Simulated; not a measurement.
# Si on the S site in ZnS: how the atoms around it move

Si on the S site in ZnS, a crystal with space group F4̄3m: charge state +1, in a supercell of 54 atoms whose total spin moment was set to 3 μB. The atoms were relaxed with r²SCAN.

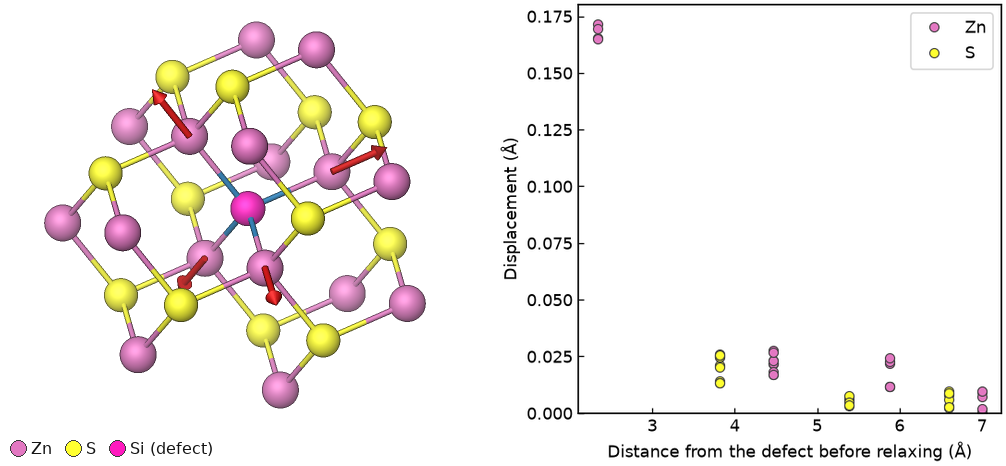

Left: the surroundings of the defect before relaxing, with arrows 9 times as long as the displacements. Right: how far each other atom moves.

The nearest neighbours of the Si atom are four Zn. Their distance from it grows from 2.33 to 2.50 Å on average. The largest displacement of another atom is 0.17 Å; beyond 5.7 Å, half the shortest distance between a defect and its periodic image, no atom moves by more than 0.03 Å.

The run (relaxation of atoms, r2SCAN, spin-polarised, Zn27SiS26, 54 atoms, charge +1, k-mesh 1×1×1, cutoff 500 eV) took 5.5 min on 4 threads of Arm Neoverse V1, shared host.
